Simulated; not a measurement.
# WO₃: band gap under pressure

WO₃ (space group Pm3̄m, No. 221), a = 3.799 Å. The cell was relaxed at a row of set volumes; bands by the unnamed code with PBEsol.

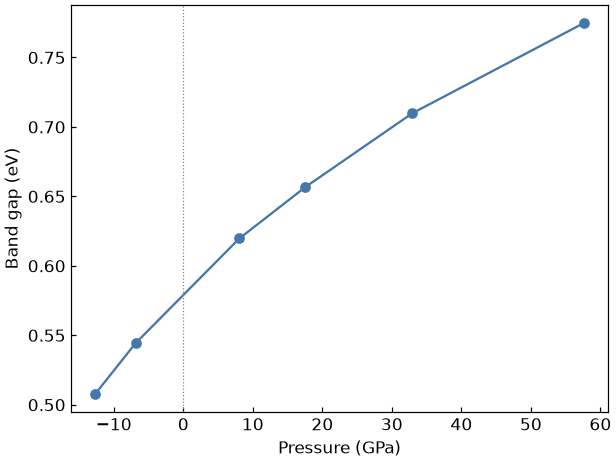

Near zero pressure the gap widens by about 5 meV/GPa. At 57.6 GPa it has come to 0.77 eV. The curve flattens towards high pressure. Negative pressure stands for a crystal that is stretched. The gap itself is probably too small, as PBEsol gaps mostly are. Spin–orbit coupling is left out. The structure is taken as given: this run doesn't tell whether it is the form that the compound takes at room conditions.

Values given without a source come from calculations.

Wall times in the study that this comes from, which may hold more runs than are used here (unnamed code, PBEsol, WO3, 4 atoms, cutoff 420 eV), all on 4 threads of Intel Xeon Platinum 8488C (Sapphire Rapids), shared host:

| run | k-mesh | dense mesh | runs | wall time |
| --- | --- | --- | --- | --- |
| SCF | 6×6×6 | – | 1 | 0.81 s |
| cell relaxation | 10×10×10 | – | 2 | 4.5 to 5.9 s each |
| SCF | 10×10×10 | – | 6 | 1.2 to 1.8 s each |
| SCF, dense-mesh levels and bands, from a saved state | 10×10×10 | 12×12×12 | 6 | 2.7 to 3.4 s each |
| SCF and states at listed k-points, from a saved state | 10×10×10 | – | 6 | 2.1 to 2.8 s each |
